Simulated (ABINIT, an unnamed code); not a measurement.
## A GW run on CsNbN2 (Fd-3m) in ABINIT, with inputs changed

A base run on CsNbN2 (Fd-3m), then changed inputs.

Main program and level: ABINIT 10.8.3; PBEsol and many-body steps on it, plane waves.

### Step 1. The starting structure

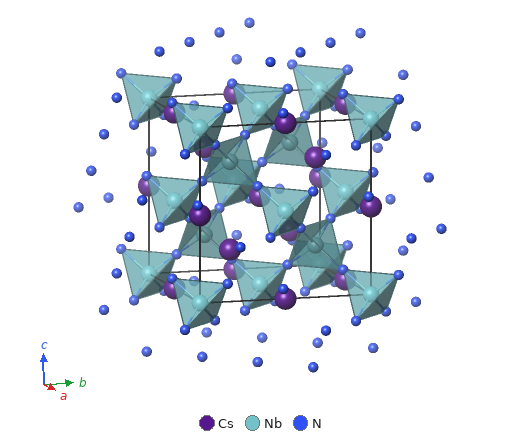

Start, viewed slightly off an axis; caesium purple, niobium teal, nitrogen blue. This picture shows the conventional cell, with its axes. Some periodic images of atoms are drawn too.

The cell and positions are those that the Materials Project relaxed with its own functionals (PBE, PBE+U or r2SCAN), kept fixed. Spin-orbit coupling is left out unless a step names it.

### Step 2. Screening, 2×2×2 mesh, 225 bands, screening to 141.5 eV

This step: ABINIT 10.8.3; RPA screening on PBEsol, plane waves, norm-conserving pseudopotentials.

The RPA dielectric matrix is built and inverted for each q.

File run.abi:

```
acell 3*1.0 Angstrom
rprim 
  -0.000000000000 4.481159291200 4.481159291200
  4.481159291200 -0.000000000000 4.481159291200
  4.481159291200 4.481159291200 -0.000000000000
ntypat 3
znucl 55 41 7
natom 8
typat 1 1 2 2 3 3 3 3
xred 
  0.250000000000 0.250000000000 0.250000000000
  0.000000000000 0.000000000000 -0.000000000000
  0.750000000000 0.750000000000 0.750000000000
  0.500000000000 0.500000000000 0.500000000000
  0.625000000000 0.625000000000 0.625000000000
  0.125000000000 0.625000000000 0.625000000000
  0.625000000000 0.125000000000 0.625000000000
  0.625000000000 0.625000000000 0.125000000000
pp_dirpath "pseudos"
pseudos "Cs.upf, Nb.upf, N.upf"
ecut 37
ngkpt 2 2 2
nshiftk 1
shiftk 0 0 0
kptopt 1
chksymbreak 0
istwfk *1
occopt 1
irdwfk 1
optdriver 3
nband 225
ecuteps 5.2
inclvkb 2
awtr 1
symchi 1
indata_prefix "in"
outdata_prefix "out"
tmpdata_prefix "tmp"
```

Launch:

```sh
$ OMP_NUM_THREADS=1 mpirun -n 4 abinit run.abi > log
```

The program printed:

```text
.Version 10.8.3 of ABINIT. v10.8.2 released Aug 2026.

 Symmetries : space group Fd -3 m (#227); Bravais cF (face-center cubic)
[... echo of the input left out ...]
== DATASET  1 ==================================================================
-   mpi_nproc: 4, omp_nthreads: 1 (-1 if OMP is not activated)

--- !DatasetInfo
iteration_state: {dtset: 1, }
dimensions: {natom: 8, nkpt: 3, mband: 225, nsppol: 1, nspinor: 1, nspden: 1, mpw: 13107, }
cutoff_energies: {ecut:  37.0, pawecutdg:  -1.0, }
electrons: {nelect:   6.40000000E+01, charge:   0.00000000E+00, occopt:   1.00000000E+00, tsmear:   1.00000000E-02, }

 SCREENING: Calculation of the susceptibility and dielectric matrices

 Based on a program developped by R.W. Godby, V. Olevano, G. Onida, and L. Reining.
 Incorporated in ABINIT by V. Olevano, G.-M. Rignanese, and M. Torrent.
.Using double precision arithmetic ; gwpc =  8

[... cell and pseudopotentials left out ...]
--------------------------------------------------------------------------------

 ==== K-mesh for the wavefunctions ====
 Number of points in the irreducible wedge :     3
[... list of points left out ...]
 Together with 48 symmetry operations and time-reversal symmetry
 yields     8 points in the full Brillouin Zone.

 ==== Q-mesh for the screening function ====
 Number of points in the irreducible wedge :     3
[... list of points left out ...]
 Together with 48 symmetry operations and time-reversal symmetry
 yields     8 points in the full Brillouin Zone.

 setmesh: FFT mesh size selected  =    48x   48x   48
          total number of points  =       110592

 vcoul_init : cutoff-mode = AUXILIARY_FUNCTION
 q-points for optical limit:   1
     1)      0.000010    0.000020    0.000030

- screening: taking advantage of time-reversal symmetry
- Maximum band index for partially occupied states nbvw = 32
- Remaining bands to be divided among processors   nbcw = 193
- Number of bands treated by each node ~48

 Number of electrons calculated from density =   64.0000; Expected =   64.0000
 average of density, n =  0.052697
 r_s =    1.6547
 omega_plasma =   22.1435 [eV]

 calculating chi0 at frequencies [eV] :
  1    0.000000E+00    0.000000E+00
  2    0.000000E+00    2.214352E+01

--------------------------------------------------------------------------------
  q-point number  1        q = ( 0.000000, 0.000000, 0.000000) [r.l.u.]
--------------------------------------------------------------------------------
[... chi0 elements left out ...]
 For q-point:  0.000010 0.000020 0.000030
  dielectric constant =  13.5131
  dielectric constant without local fields =  14.7387

  Average fulfillment of the sum rule on Im[epsilon] for q-point    1 :     71.31  [%]
[... wings left out ...]
  q-point number  2        q = ( 0.500000, 0.000000, 0.000000) [r.l.u.]
--------------------------------------------------------------------------------
[... chi0 elements left out ...]
  Average fulfillment of the sum rule on Im[epsilon] for q-point    2 :     76.80  [%]

 [... 1 further q-points ...]
```

Run time: 3.4 min. Hardware: 4 MPI ranks of Intel Xeon Platinum 8259CL at 2.50GHz (Skylake/Cascade Lake), shared host; peak memory 3.2 GiB.

Numbers from this step:

| Quantity | Value |
| --- | --- |
| ε∞ with local fields, on this mesh, along the program's q direction | 13.51 |
| the same without local fields | 14.74 |
| plasma frequency | 22.14 eV |
| plane waves in the screening matrix | 701 |

Local fields lower ε∞ by 8 %. On a Γ-centred mesh this coarse the value itself is usually too large, while a short band sum pulls it down.

### Step 3. Base

The self-energy is evaluated for the states that the input lists, and the levels follow from it, in one-shot runs by the linearised quasiparticle equation.

This step: G0W0 on PBEsol, plane waves, norm-conserving pseudopotentials.

run.abi, as its differences from that of step 2:

```diff
@@ -29,8 +29,17 @@
 irdwfk 1
-optdriver 3
+optdriver 4
 nband 225
+gwcalctyp 0
+ecutsigx 37
+symsigma 1
+nkptgw 2
+kptgw 
+  0.5000000000 0.0000000000 0.0000000000
+  0.0000000000 0.0000000000 0.0000000000
+bdgw 
+  30 34
+  30 34
 ecuteps 5.2
-inclvkb 2
-awtr 1
-symchi 1
+irdscr 1
+ppmodel 1
 indata_prefix "in"
```

The program printed:

```text
.Version 10.8.3 of ABINIT. v10.8.2 released Aug 2026.

 Symmetries : space group Fd -3 m (#227); Bravais cF (face-center cubic)
[... echo of the input left out ...]
== DATASET  1 ==================================================================
-   mpi_nproc: 4, omp_nthreads: 1 (-1 if OMP is not activated)

--- !DatasetInfo
iteration_state: {dtset: 1, }
dimensions: {natom: 8, nkpt: 3, mband: 225, nsppol: 1, nspinor: 1, nspden: 1, mpw: 13107, }
cutoff_energies: {ecut:  37.0, pawecutdg:  -1.0, }
electrons: {nelect:   6.40000000E+01, charge:   0.00000000E+00, occopt:   1.00000000E+00, tsmear:   1.00000000E-02, }

 SIGMA: Calculation of the GW corrections

 Based on a program developped by R.W. Godby, V. Olevano, G. Onida, and L. Reining.
 Incorporated in ABINIT by V. Olevano, G.-M. Rignanese, and M. Torrent.
.Using double precision arithmetic ; gwpc =  8

[... cell and pseudopotentials left out ...]
--------------------------------------------------------------------------------

 ==== K-mesh for the wavefunctions ====
 Number of points in the irreducible wedge :     3
[... list of points left out ...]
 Together with 48 symmetry operations and time-reversal symmetry
 yields     8 points in the full Brillouin Zone.

 ==== Q-mesh for screening function ====
 Number of points in the irreducible wedge :     3
[... list of points left out ...]
 Together with 48 symmetry operations and time-reversal symmetry
 yields     8 points in the full Brillouin Zone.

 vcoul_init : cutoff-mode = AUXILIARY_FUNCTION
 q-points for optical limit:   1
     1)      0.000010    0.000020    0.000030
 setmesh: FFT mesh size selected  =    72x   72x   72
          total number of points  =       373248

 Number of electrons calculated from density =   64.0000; Expected =   64.0000
 average of density, n =  0.052697
 r_s =    1.6547
 omega_plasma =   22.1435 [eV]

 === KS Band Gaps ===
  >>>> For spin  1
   Minimum direct gap =   1.6023 [eV], located at k-point      :   0.0000  0.0000  0.0000
   Fundamental gap    =   1.5889 [eV], Top of valence bands at :   0.5000  0.0000  0.0000
                                       Bottom of conduction at :   0.0000  0.0000  0.0000
 SIGMA fundamental parameters:
 PLASMON POLE MODEL  1
 number of plane-waves for SigmaX                13107
 number of plane-waves for SigmaC and W            701
 number of plane-waves for wavefunctions         13107
 number of bands                                   225
 number of independent spin polarizations            1
 number of spinorial components                      1
 number of k-points in IBZ                           3
 number of q-points in IBZ                           3
 number of symmetry operations                      48
 number of k-points in BZ                            8
 number of q-points in BZ                            8
 number of frequencies for dSigma/dE                 9
 frequency step for dSigma/dE [eV]                0.25
 number of omega for Sigma on real axis              0
 max omega for Sigma on real axis  [eV]           0.00
 zcut for avoiding poles [eV]                     0.10

 EPSILON^-1 parameters (SCR file):
 dimension of the eps^-1 matrix on file            701
 dimension of the eps^-1 matrix used               701
 number of plane-waves for wavefunctions         13107
 number of bands                                   225
 number of q-points in IBZ                           3
 number of frequencies                               2
 number of real frequencies                          1
 number of imag frequencies                          1

 matrix elements of self-energy operator (all in [eV])

 Perturbative Calculation

--- !SelfEnergy_ee
iteration_state: {dtset: 1, }
kpoint     : [   0.500,    0.000,    0.000, ]
spin       : 1
KS_gap     :    2.084
QP_gap     :    2.828
Delta_QP_KS:    0.744
data: !SigmaeeData |
     Band     E0 <VxcDFT>   SigX SigC(E0)      Z dSigC/dE  Sig(E)    E-E0       E
       30   4.094 -14.960 -17.906   3.228   0.760  -0.316 -14.746   0.214   4.308
       31   4.094 -14.960 -17.906   3.228   0.760  -0.316 -14.746   0.214   4.308
       32   4.981 -16.049 -18.663   3.126   0.752  -0.330 -15.664   0.384   5.366
       33   7.065 -14.842  -9.572  -3.849   0.794  -0.259 -13.713   1.128   8.194
       34   7.065 -14.842  -9.572  -3.849   0.794  -0.259 -13.713   1.128   8.194

--- !SelfEnergy_ee
iteration_state: {dtset: 1, }
kpoint     : [   0.000,    0.000,    0.000, ]
spin       : 1
KS_gap     :    1.602
QP_gap     :    2.431
Delta_QP_KS:    0.829
data: !SigmaeeData |
     Band     E0 <VxcDFT>   SigX SigC(E0)      Z dSigC/dE  Sig(E)    E-E0       E
       30   4.968 -16.009 -18.622   3.120   0.752  -0.329 -15.627   0.381   5.349
       31   4.968 -16.009 -18.622   3.120   0.752  -0.329 -15.627   0.381   5.349
       32   4.968 -16.009 -18.622   3.120   0.752  -0.329 -15.627   0.381   5.349
       33   6.570 -15.604 -10.197  -3.873   0.789  -0.267 -14.393   1.210   7.781
       34   6.570 -15.604 -10.197  -3.873   0.789  -0.267 -14.393   1.210   7.781

== END DATASET(S) ==============================================================
================================================================================

 -outvars: echo values of variables after computation  --------
           etotal      0.0000000000E+00
            nband         225
             nkpt           3
          spgroup         227
 [... the other variables as echoed above ...]

 Calculation completed.
```

It took 97 s on 4 MPI ranks; peak memory 2.5 GiB.

Numbers from this step:

| Quantity | Value |
| --- | --- |
| G0W0 gap on the points computed | 2.415 eV |
| starting gap on the mesh | 1.589 eV |
| k of the valence top | 0.5, 0, 0 |
| k of the conduction bottom | 0, 0, 0 |
| Z at the valence top | 0.752 |
| Z at the conduction bottom | 0.789 |
| least direct G0W0 gap on the computed points | 2.432 eV |

The gap on the mesh goes from 1.59 eV to 2.42 eV, a correction of +0.83 eV.

### Step 4. No symmetry in the self-energy

run.abi, as its differences from that of step 3:

```diff
@@ -33,3 +33,3 @@
 ecutsigx 37
-symsigma 1
+symsigma 0
 nkptgw 2
```

The program printed:

```text
.Version 10.8.3 of ABINIT. v10.8.2 released Aug 2026.

 Symmetries : space group Fd -3 m (#227); Bravais cF (face-center cubic)
[... echo of the input left out ...]
== DATASET  1 ==================================================================
-   mpi_nproc: 4, omp_nthreads: 1 (-1 if OMP is not activated)

--- !DatasetInfo
iteration_state: {dtset: 1, }
dimensions: {natom: 8, nkpt: 3, mband: 225, nsppol: 1, nspinor: 1, nspden: 1, mpw: 13107, }
cutoff_energies: {ecut:  37.0, pawecutdg:  -1.0, }
electrons: {nelect:   6.40000000E+01, charge:   0.00000000E+00, occopt:   1.00000000E+00, tsmear:   1.00000000E-02, }

 SIGMA: Calculation of the GW corrections

 Based on a program developped by R.W. Godby, V. Olevano, G. Onida, and L. Reining.
 Incorporated in ABINIT by V. Olevano, G.-M. Rignanese, and M. Torrent.
.Using double precision arithmetic ; gwpc =  8

[... cell and pseudopotentials left out ...]
--------------------------------------------------------------------------------

 ==== K-mesh for the wavefunctions ====
 Number of points in the irreducible wedge :     3
[... list of points left out ...]
 Together with 48 symmetry operations and time-reversal symmetry
 yields     8 points in the full Brillouin Zone.

 ==== Q-mesh for screening function ====
 Number of points in the irreducible wedge :     3
[... list of points left out ...]
 Together with 48 symmetry operations and time-reversal symmetry
 yields     8 points in the full Brillouin Zone.

 vcoul_init : cutoff-mode = AUXILIARY_FUNCTION
 q-points for optical limit:   1
     1)      0.000010    0.000020    0.000030
 setmesh: FFT mesh size selected  =    72x   72x   72
          total number of points  =       373248

 Number of electrons calculated from density =   64.0000; Expected =   64.0000
[...]
number of omega for Sigma on real axis              0
 max omega for Sigma on real axis  [eV]           0.00
 zcut for avoiding poles [eV]                     0.10

 EPSILON^-1 parameters (SCR file):
 dimension of the eps^-1 matrix on file            701
 dimension of the eps^-1 matrix used               701
 number of plane-waves for wavefunctions         13107
 number of bands                                   225
 number of q-points in IBZ                           3
 number of frequencies                               2
 number of real frequencies                          1
 number of imag frequencies                          1

 matrix elements of self-energy operator (all in [eV])

 Perturbative Calculation

--- !SelfEnergy_ee
iteration_state: {dtset: 1, }
kpoint     : [   0.500,    0.000,    0.000, ]
spin       : 1
KS_gap     :    2.084
QP_gap     :    2.828
Delta_QP_KS:    0.744
data: !SigmaeeData |
     Band     E0 <VxcDFT>   SigX SigC(E0)      Z dSigC/dE  Sig(E)    E-E0       E
       30   4.094 -14.960 -17.906   3.228   0.760  -0.316 -14.746   0.214   4.308
       31   4.094 -14.960 -17.906   3.227   0.760  -0.316 -14.746   0.214   4.308
       32   4.981 -16.049 -18.663   3.125   0.752  -0.330 -15.664   0.384   5.366
[...]
--- !SelfEnergy_ee
iteration_state: {dtset: 1, }
kpoint     : [   0.000,    0.000,    0.000, ]
spin       : 1
KS_gap     :    1.602
QP_gap     :    2.431
Delta_QP_KS:    0.829
data: !SigmaeeData |
     Band     E0 <VxcDFT>   SigX SigC(E0)      Z dSigC/dE  Sig(E)    E-E0       E
[...]
33   6.570 -15.604 -10.197  -3.873   0.789  -0.267 -14.393   1.210   7.781
       34   6.570 -15.604 -10.197  -3.873   0.789  -0.267 -14.393   1.210   7.781

== END DATASET(S) ==============================================================
================================================================================

 -outvars: echo values of variables after computation  --------
           etotal      0.0000000000E+00
            nband         225
             nkpt           3
          spgroup         227
 [... the other variables as echoed above ...]

 Calculation completed.
```

The job ended after 4 min (4 MPI ranks; peak memory 2.5 GiB; 16 min of CPU time).

This step gave:

```
G0W0 gap on the points computed              : 2.415 eV
starting gap on the mesh                     : 1.589 eV
k of the valence top                         : 0.5, 0, 0
k of the conduction bottom                   : 0, 0, 0
Z at the valence top                         : 0.752
Z at the conduction bottom                   : 0.789
least direct G0W0 gap on the computed points : 2.432 eV
```

Against G0W0 in ABINIT (2×2×2 mesh, 225 bands, screening to 141.5 eV, Godby-Needs plasmon pole), the gap moves by +0.000 eV.

[end of part 1 of 2]

[Paths, hosts, dates, memory and timing lines, banners, echoed tables and standing remarks are left out of the program output.]

[Logs are printed without paths, hosts, clocks, repeated set-up lines and the standing remarks that a program may print on its own settings, such as how far it seeks lower states.]

[Runs of the session that timed out or met a known fault of the program may be left out.]

[Hosts, paths, dates, database ids (printed as entryN), source tags and the programs' standing remarks are cut or masked in the printed files.]

[G0W0 gaps are taken among the corrected bands and points alone; a level outside them can change the order at an edge.]

[Where the unnamed code stands beside ABINIT at settings called matched, ABINIT's density can come from a denser mesh and the files from another edition; pairs whose starting gaps differed by over 0.03 eV were left out, so agreement reads better than it is.]
